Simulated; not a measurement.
## Field-gradient calculation, with input and output: Tl

- system: Tl (2 atoms in the cell)
- method: DFT, PBE, plane waves, PAW, no spin polarisation

The structure derives from an entry of the Crystallography Open Database. Figures and captions count atoms from 1; the log counts them from 0 in places.

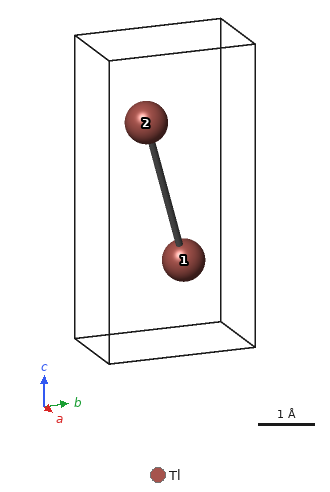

Figure 1. The structure as given in the input (ball-and-stick view of the cell of the calculation, seen slightly off an axis; atoms are numbered from 1 in the order of the input). Near neighbours in the crystal (not all of them lie inside the picture): Tl has 12 Tl at 3.41 to 3.46 Å.

The input
```yaml
crystal:
  lattice:
    - [3.4559983565, 0.0, 0.0]
    - [-1.7279991783, 2.9929823722, 0.0]
    - [0.0, 0.0, 5.525]
  atoms:
    - { symbol: Tl, position: [0.3333333333, 0.6666666667, 0.25] }
    - { symbol: Tl, position: [0.6666666667, 0.3333333333, 0.75] }
kpoints:
  mp_grid: { grid: [14, 14, 8] }
scf:
  occupations: { method: fermi_dirac, width: 0.05 }
  algorithm: density_mixing
hamiltonian:
  xc: pbe
  pseudopotentials: { kind: paw }
output:
  forces: true
  stress: true
  populations: true
  efg: { contact_densities: true }
```

Launched with:
```bash
dft run input.yaml --threads 1 --pin off --max-ram 3072MiB --backend cpu --events-out ev --progress --plain --runs-dir out
```

Output
```
Tl: output.efg is read without spin–orbit coupling, which moves field gradients at and beside such atoms by some per cent and up to a factor of two; PAW files take it under magnetization.noncollinear and magnetization.spin_orbit
Engine: dft, aarch64-unknown-linux-gnu
Pseudopotentials: kind: paw
Pseudopotential: Tl, paw, valence charge 13, recommended cutoff 420 eV (normal), Tl.paw
Functional definition: PBE
  parameter kappa = 0.804
  parameter beta = 0.06672455060314922
  exchange = pbe_x(kappa = kappa, mu = beta*pi^2/3)
  correlation = pbe_c(beta = beta)
Crystal: 2 atoms, lattice volume = 57.149 Å³
Basis set: ecut = 420 eV, 1105 PW (Γ), exchange–correlation on 48×48×80 points (8 copies of the dense FFT grid, shifted against one another)
Bands: 17, of which v1, the nominal top of the filled ones, is band 13 counted from 1 (12 counted from 0)
Symmetry: 24 space group operations
Space group: P63/mmc (ITA 194), of the structure as read, at distance tolerance 3.9e-5 Å
k-points: 120 of 1568
Non-local potential: Tl, projectors of the file, l = 0: 2, l = 1: 2, l = 2: 2, l = 3: 1
PAW form: soft (Blöchl's): semilocal exchange-correlation on the pseudo side does not see the compensation charge
PAW one-centre angular grid: Tl, 590 points (default); XC on 64 Gauss nodes
Initial density: superposition of atomic densities (neutral atoms: chi_scale 0, normalization atom), corrected by the library's trained network
Initial wavefunctions: pseudopotential atomic-orbital guess
Functional: x = pbe(κ = 0.804, μ = 0.2195149727645171), c = pbe(β = 0.06672455060314922)
SCF iter   1: F=—  HF=-22888.251147 eV  |F-HF|=—  |Δ(HF+E_count)|=         —  Δρ=5.62e-4  dr2=1.89e-4  ethr=1.77e-3  ⟨swp⟩=6.1  Hψ=10193  notcnv=0
preconditioner: auto → Kerker (q_TF=auto, 2.393 Å⁻¹)  [metal: Δε(μ)=0.024 eV  Ē_g=13.776 eV  σ=0.050 eV  W_gap=0.12  n_scr=22 (ndim 8)  ℏωp=25.0 eV  f_vac=0.000  D(μ)=1.11/eV (n_scr^D=2)]
SCF iter   2: F=—  HF=-22888.249415 eV  |F-HF|=—  |Δ(HF+E_count)|=   1.73e-3  Δρ=3.63e-4  dr2=7.92e-5  ethr=7.28e-7  ⟨swp⟩=2.5  Hψ=4458  notcnv=0
SCF iter   3: F=—  HF=-22888.249453 eV  |F-HF|=—  |Δ(HF+E_count)|=   3.85e-5  Δρ=1.29e-4  dr2=1.36e-5  ethr=3.05e-7  ⟨swp⟩=2.0  Hψ=2303  notcnv=0
SCF iter   4: F=—  HF=-22888.249452 eV  |F-HF|=—  |Δ(HF+E_count)|=   8.31e-7  Δρ=5.03e-5  dr2=8.69e-7  ethr=5.24e-8  ⟨swp⟩=3.0  Hψ=3588  notcnv=0
iter 5 did not close the SCF: its close was put off for the readings that it lacked (scf_convergence_deferred on its scf_iter line)
SCF iter   5: F=-22888.249453 eV  HF=-22888.249453 eV  |F-HF|=4.58e-8  |Δ(HF+E_count)|=   5.89e-7  Δρ=1.36e-5  dr2=8.55e-8  ethr=3.34e-9  ⟨swp⟩=2.0  Hψ=3589  notcnv=0
SCF iter   6: F=-22888.249453 eV  HF=-22888.249453 eV  |F-HF|=7.96e-9  |Δ(HF+E_count)|=   9.37e-9  Δρ=4.68e-6  dr2=1.11e-8  ethr=3.29e-10  ⟨swp⟩=2.3  Hψ=6672  notcnv=0
SCF 1 converged in 6 iterations: F = -22888.249453 eV  dr2 = 1.11e-8
  greatest PAW one-centre occupation: 0.962 electrons in one spin orbital (limit 2), on the Tl atom at site 1 (counted from 0), in its partial waves of l = 2
```

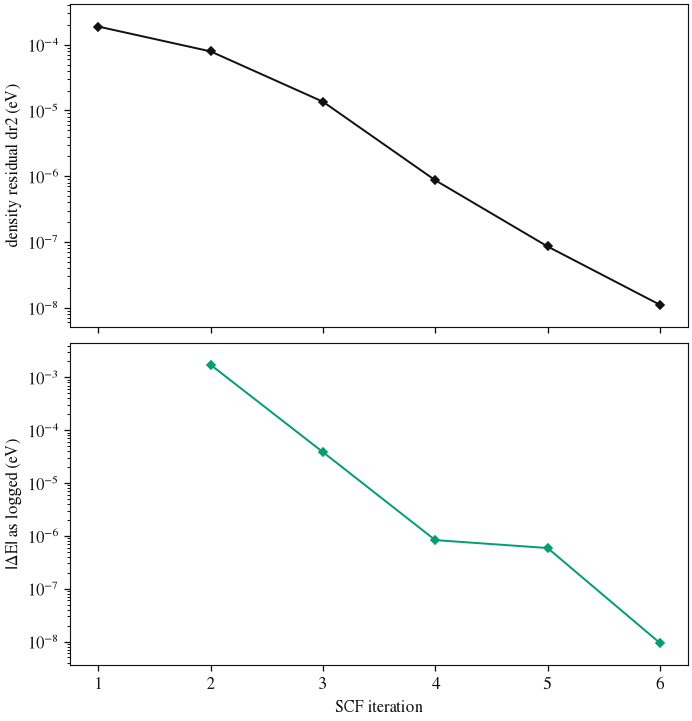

Figure 2. Convergence of the self-consistent field: density residual dr2 and size of the energy change against the SCF iteration. The residual falls at every step.

```
SCF converged after 6 iterations
Free energy (F): -22888.249453 eV
Harris-Foulkes:  -22888.249453 eV  (|F-HF|=7.96e-9)
Internal energy: -22888.240543 eV  (E = F + TS)
E sigma→0 (E₀):  -22888.244998 eV
Entropy (-TS):   -0.008910 eV (-4.455 meV/atom)
Fermi energy:    10.484382 eV
--- Per-component energies (eV) ---
  E_band       = 16.359022
  E_kinetic    = 667.891642
  E_local      = -1747.383993  (includes V_loc(G=0)·N_el)
  E_nonlocal   = 634.281201
  E_hartree    = 645.876399
  E_xc         = -461.928948
  E_vxc        = -284.920295  (∫ρ·V_xc dr)
  E_paw        = -20328.166012  (= ΣΔE_a)
  E_vpaw       = -545.257392  (= ΣTr[D̂ρ^β])
  E_aug_tail   = 0.000067  (compensation charges beyond the density's cutoff)
  E_ewald      = -2298.810900
  E_smearing   = -0.008910  (= −TS)
  E_closure    = 0.000000  (closes the sum)
  Σ components = -22888.249453   (vs F -22888.249453, Δ=0.00e0)
--- Forces (eV/Å), atoms counted from 1 ---
  atom   1  Tl    -0.00000000     0.00000000     0.00000000
  atom   2  Tl     0.00000000    -0.00000000     0.00000000
  max |Σ_I F_I| component: 0.00e0 eV/Å
--- Stress (GPa, compression-positive) ---
        3.190049      -0.000000       0.000000
       -0.000000       3.190049       0.000000
        0.000000       0.000000       3.260813
  P = ⅓ Tr σ = 3.2136 GPa (32.136 kbar)
--- PAW observables at the nuclei: V_zz in 10²¹ V/m², potentials from the cell's mean, atoms counted from 1 ---
  atom   1  Tl V_zz =    -1.010077   η = 0.0000   by run symmetry: allowed
            electrostatic potential = -17135.840878 V   contact ρ = 15283750.489694 e/Å³
  atom   2  Tl V_zz =    -1.010077   η = 0.0000   by run symmetry: allowed
            electrostatic potential = -17135.840878 V   contact ρ = 15283750.489694 e/Å³
--- Band table (eV; the first three rows and the last of 120) ---
  k-point 0: bands = ["-1.3923", "-1.1643", "-1.1427", "-1.1427", "-1.0891", "-1.0891", "-1.0278", "-1.0278", "-0.6901", "-0.6901", "0.3815", "5.3242", "7.5829", "18.4099", "18.4099", "20.4887", "20.4887"]
  k-point 1: bands = ["-1.3811", "-1.1670", "-1.1592", "-1.1592", "-1.0983", "-1.0983", "-0.9963", "-0.9963", "-0.6957", "-0.6957", "0.4671", "4.6699", "8.4073", "18.4787", "18.4787", "20.1913", "20.4068"]
  k-point 2: bands = ["-1.3498", "-1.1804", "-1.1804", "-1.1801", "-1.1220", "-1.1220", "-0.9325", "-0.9325", "-0.7141", "-0.7141", "0.7299", "3.6156", "9.9706", "18.1005", "18.6796", "18.6796", "20.1677"]
  k-point 119: bands = ["-1.3213", "-1.3213", "-1.0974", "-1.0974", "-1.0004", "-1.0004", "-0.8979", "-0.8979", "-0.6761", "-0.6761", "6.2939", "6.2939", "9.3682", "9.3682", "10.9356", "10.9356", "18.0116"]
--- Löwdin populations: 2 sites ---
  site symbol       q [e]
     0     Tl     12.9810
     1     Tl     12.9810
  spilling = 0.001464 (of n_electrons = 26.000000)
```

File populations.tsv
```
# site	symbol	l	j	q
# orbitals = lowdin
# n_electrons = 26.000000
# spilling = 0.001464
0	Tl	0_6S	-	1.532833
0	Tl	1_6P	-	1.482271
0	Tl	2_5D	-	9.965860
1	Tl	0_6S	-	1.532833
1	Tl	1_6P	-	1.482271
1	Tl	2_5D	-	9.965860
```

Key numbers

- outcome: converged
- space group (tolerance 0.01 Å): P6₃/mmc (194)
- electrons treated: 26
- free energy: −22888.2495 eV
- Fermi energy: 10.484 eV
- pressure: 3.21 GPa
- field gradient V_zz (10²¹ V/m²): Tl −1.01, Tl −1.01
- largest force (length of the vector): under 0.001 eV/Å
- hardware: 1 thread of Arm Neoverse V2, 112 GiB of memory available, shared host
- wall time: 6.8 s
- peak memory: 0.42 GiB

Remarks

Settings chosen away from the usual ones: kpoints.mp_grid.grid = [14, 14, 8], scf.algorithm = "density_mixing". The program warns: the field gradients leave out spin–orbit coupling. Spin–orbit coupling is left out, which matters for Tl.
